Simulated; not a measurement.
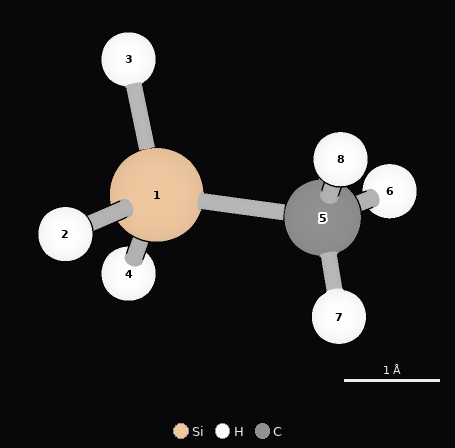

Fig. 1: The starting structure (ball-and-stick view, seen at a tilt; atoms are numbered from 1 in the order of the input). Bond lengths as drawn: C–H 1.09 Å, C–Si 1.87 Å and H–Si 1.49 Å.

# Run report: CH6Si, geometry relaxation

CH6Si, computed with RKS PBE0-D4/def2-TZVP.

Figures and captions count atoms from 1; the log counts them from 0 in places.

The input:
```yaml
crystal:
  periodic: [false, false, false]
  atoms:
    - {symbol: Si, position_ang: [-0.945789, 0.269197, 1.613083]}
    - {symbol: H, position_ang: [-1.755903, 0.877336, 2.710461]}
    - {symbol: H, position_ang: [-1.778883, 0.340291, 0.381827]}
    - {symbol: H, position_ang: [-0.725806, -1.156203, 1.973869]}
    - {symbol: C, position_ang: [0.657870, 1.211270, 1.434562]}
    - {symbol: H, position_ang: [1.263166, 0.755578, 0.650308]}
    - {symbol: H, position_ang: [1.221129, 1.193024, 2.370462]}
    - {symbol: H, position_ang: [0.468083, 2.255480, 1.175703]}
basis:
  gaussian: {orbitals: def2-TZVP}
hamiltonian: {xc: pbe0, dispersion: d4}
relax: {f_tol: 0.005, max_steps: 200}
```

Run on 8 threads of Arm Neoverse V2, 23 GiB of memory available, shared host.

Launched with:
```bash
dft run in.yaml --threads 8 --pin off --events-out ev --progress --plain --max-ram 19148MiB
```

Output:
```
Functional definition: PBE0
  name "PBE0"
  cite "Adamo & Barone, J. Chem. Phys. 110, 6158 (1999) doi:10.1063/1.478522"
  cite "Perdew, Burke & Ernzerhof, Phys. Rev. Lett. 77, 3865 (1996) doi:10.1103/PhysRevLett.77.3865"
  parent pbe
  parameter a = 0.25
  parameter kappa = 0.804
  parameter beta = 0.06672455060314922
  exchange = (1 - a)*pbe_x(kappa = kappa, mu = beta*pi^2/3) + a*exact_x
  correlation = pbe_c(beta = beta)
712 factors; their error is unknown
mean field evaluation 1: about -9003.5156 eV, gradient 4.6e1 eV
mean field evaluation 2: about -9001.7567 eV, gradient 4.9e1 eV
mean field evaluation 4: about -9008.2936 eV, gradient 5.5e-1 eV
mean field evaluation 8: about -9008.3222 eV, gradient 1.3e-2 eV
mean field -9008.32220976 eV, -331.0497351485 hartree, gradient 3.9e-5 eV, S^2 0.000000; 0 other end points of the search recorded, 0 dependent functions left out
the calculation of the forces begins
reference -9008.32223842 eV, -331.0497362019 hartree; 13, 13 occupied and 91, 91 virtual orbitals, 712 factors
relax step   1: F+E_penalty+E_count = -9008.40650638 eV  Δ(F+E_penalty+E_count) = +0.000e0 eV  max|allowed force component| = 2.926e-1 eV/Å  Δτ_max = 0.0000 Å  (21 SCF iters, accepted)
these checks for a lower state are left out or cut short: starts, cluster_reference, orbital_swaps, neighbouring_geometries, increment
712 factors; their error is unknown
mean field evaluation 16: about -9008.3302 eV, gradient 2.1e-1 eV
mean field -9008.33022253 eV, -331.0500296125 hartree, gradient 2.3e-5 eV, S^2 0.000000; 0 other end points of the search recorded, 0 dependent functions left out
the calculation of the forces begins
reference -9008.33025121 eV, -331.0500306665 hartree; 13, 13 occupied and 91, 91 virtual orbitals, 712 factors
relax step   2: F+E_penalty+E_count = -9008.41454412 eV  Δ(F+E_penalty+E_count) = -8.038e-3 eV  max|allowed force component| = 5.921e-2 eV/Å  Δτ_max = 0.0324 Å  (27 SCF iters, accepted)
these checks for a lower state are left out or cut short: starts, cluster_reference, orbital_swaps, neighbouring_geometries, increment
712 factors; their error is unknown
mean field -9008.33076779 eV, -331.0500496502 hartree, gradient 2.3e-5 eV, S^2 0.000000; 0 other end points of the search recorded, 0 dependent functions left out
the calculation of the forces begins
reference -9008.33079646 eV, -331.0500507039 hartree; 13, 13 occupied and 91, 91 virtual orbitals, 712 factors
relax step   3: F+E_penalty+E_count = -9008.41511213 eV  Δ(F+E_penalty+E_count) = -5.680e-4 eV  max|allowed force component| = 1.039e-1 eV/Å  Δτ_max = 0.0117 Å  (26 SCF iters, accepted)
these checks for a lower state are left out or cut short: starts, cluster_reference, orbital_swaps, neighbouring_geometries, increment
712 factors; their error is unknown
mean field evaluation 32: about -9008.3311 eV, gradient 1.4e-3 eV
mean field -9008.33112315 eV, -331.0500627096 hartree, gradient 2.3e-5 eV, S^2 0.000000; 0 other end points of the search recorded, 0 dependent functions left out
the calculation of the forces begins
reference -9008.33115183 eV, -331.0500637637 hartree; 13, 13 occupied and 91, 91 virtual orbitals, 712 factors
relax step   4: F+E_penalty+E_count = -9008.41542913 eV  Δ(F+E_penalty+E_count) = -3.170e-4 eV  max|allowed force component| = 2.553e-3 eV/Å  Δτ_max = 0.0032 Å  (27 SCF iters, accepted)
```

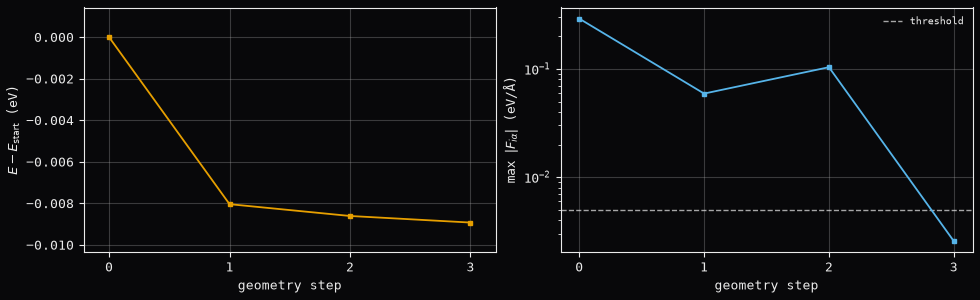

Fig. 2: Progress of the relaxation, step by step (the first geometry is step 0 here and step 1 in the log).

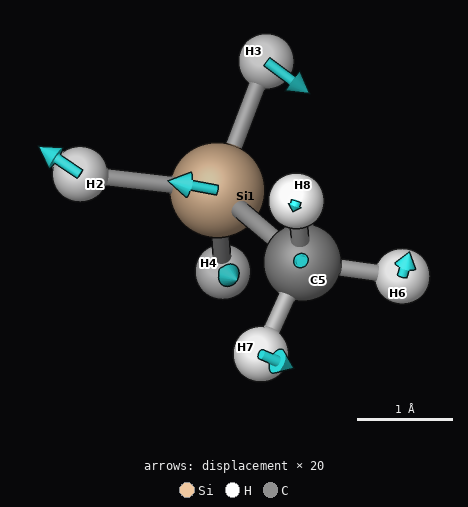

Fig. 3: The starting structure with the displacements as teal arrows, magnified 20 times (ball-and-stick view, seen at a tilt). The two geometries are laid on each other by the best rigid fit. Over 3 geometry steps the energy falls by 0.009 eV. The largest force component goes from 0.29 to 0.0026 eV/Å. The largest move after the best rigid fit is that of H3, 0.029 Å. Largest moves by element: H 0.029 Å, Si 0.028 Å, C 0.008 Å. Distances before and after: Si1–H2 1.493 → 1.488 Å. (Atoms are counted from 1 in the order of the input.)

```
712 factors; their error is unknown
mean field -9008.33112315 eV, -331.0500627096 hartree, gradient 2.6e-5 eV, S^2 0.000000; 1 other end points of the search recorded, 0 dependent functions left out
the calculation of the forces begins
reference -9008.33115183 eV, -331.0500637637 hartree; 13, 13 occupied and 91, 91 virtual orbitals, 712 factors
Total energy: -9008.41545781 eV, -331.0531619512 hartree
Atom 0 at    -0.961861     0.281812     1.632277 Å, force    -0.000256    -0.000168     0.000461 eV/Å
Atom 1 at    -1.781374     0.881944     2.719733 Å, force    -0.001424    -0.000035     0.000457 eV/Å
Atom 2 at    -1.753293     0.329683     0.373003 Å, force    -0.000399    -0.000922    -0.000213 eV/Å
Atom 3 at    -0.712695    -1.145590     1.971308 Å, force    -0.000727    -0.000033     0.000038 eV/Å
Atom 4 at     0.652403     1.205947     1.434291 Å, force     0.000253    -0.000647    -0.000771 eV/Å
Atom 5 at     1.257162     0.763678     0.639498 Å, force     0.000230     0.002269     0.001365 eV/Å
Atom 6 at     1.232347     1.175691     2.359375 Å, force     0.000295     0.000910    -0.002553 eV/Å
Atom 7 at     0.471178     2.252809     1.180791 Å, force     0.002027    -0.001375     0.001215 eV/Å
Dipole moment:     0.149392     0.085472    -0.018379 e Å
```

Trajectory as extended XYZ (Å, eV, eV/Å), 4 frames, from step=1 to step=4:
```
8
Properties=species:S:1:pos:R:3:forces:R:3 step=1 energy=-9008.40651
Si   -0.9458    0.2692    1.6131   -0.2869   0.1971   0.2926
H    -1.7559    0.8773    2.7105    0.0252  -0.0418  -0.0369
H    -1.7789    0.3403    0.3818    0.0947  -0.0443  -0.0558
H    -0.7258   -1.1562    1.9739    0.0718  -0.0228  -0.0748
C     0.6579    1.2113    1.4346   -0.0469  -0.0855  -0.0218
H     1.2632    0.7556    0.6503    0.1274   0.0721  -0.0293
H     1.2211    1.1930    2.3705    0.0117  -0.0373  -0.0338
H     0.4681    2.2555    1.1757    0.0030  -0.0373  -0.0402
8
Properties=species:S:1:pos:R:3:forces:R:3 step=2 energy=-9008.41454
Si   -0.9628    0.2855    1.6354   -0.0063  -0.0479  -0.0474
H    -1.7793    0.8815    2.7311    0.0310  -0.0157  -0.0431
H    -1.7532    0.3326    0.3743   -0.0126   0.0182   0.0264
H    -0.7111   -1.1452    1.9589   -0.0114   0.0023   0.0283
C     0.6538    1.2036    1.4311   -0.0433   0.0282   0.0592
H     1.2662    0.7577    0.6449   -0.0115  -0.0063  -0.0051
H     1.2228    1.1824    2.3629    0.0284   0.0052  -0.0060
H     0.4675    2.2478    1.1716    0.0256   0.0160  -0.0123
8
Properties=species:S:1:pos:R:3:forces:R:3 step=3 energy=-9008.41511
Si   -0.9606    0.2826    1.6321   -0.0443  -0.0262   0.0050
H    -1.7787    0.8811    2.7194   -0.0177   0.0117   0.0215
H    -1.7522    0.3311    0.3748   -0.0166   0.0005  -0.0254
H    -0.7122   -1.1437    1.9693    0.0042  -0.0289   0.0077
C     0.6497    1.2043    1.4345    0.1039   0.0604  -0.0121
H     1.2574    0.7622    0.6409   -0.0161   0.0068   0.0155
H     1.2303    1.1767    2.3601   -0.0142  -0.0016  -0.0186
H     0.4702    2.2517    1.1791    0.0007  -0.0227   0.0064
8
Properties=species:S:1:pos:R:3:forces:R:3 step=4 energy=-9008.41543
Si   -0.9619    0.2818    1.6323   -0.0003  -0.0002   0.0005
H    -1.7814    0.8819    2.7197   -0.0014   0.0000   0.0005
H    -1.7533    0.3297    0.3730   -0.0004  -0.0009  -0.0002
H    -0.7127   -1.1456    1.9713   -0.0007   0.0000   0.0000
C     0.6524    1.2059    1.4343    0.0003  -0.0006  -0.0008
H     1.2572    0.7637    0.6395    0.0002   0.0023   0.0014
H     1.2323    1.1757    2.3594    0.0003   0.0009  -0.0026
H     0.4712    2.2528    1.1808    0.0020  -0.0014   0.0012
```

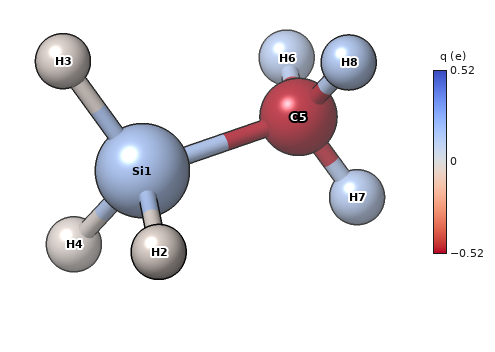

Fig. 4: Mulliken charges, as the colour of each atom (ball-and-stick view, seen at a tilt; atoms are numbered from 1 in the order of the input; Mulliken charges depend strongly on the basis). By element: Si +0.16, H −0.03 to +0.14 and C −0.50 e.

Key numbers:

```tsv
quantity	value
outcome	converged
total energy	−9008.4155 eV
mean-field energy	−9008.3312 eV
dispersion energy	−0.0843 eV
SCF solution under orbital rotations	stable
largest force (length of the vector) at the end	0.003 eV/Å
dipole moment	0.83 D
wall time	1.8 s (CPU time 11 s)
peak memory	0.64 GiB
```
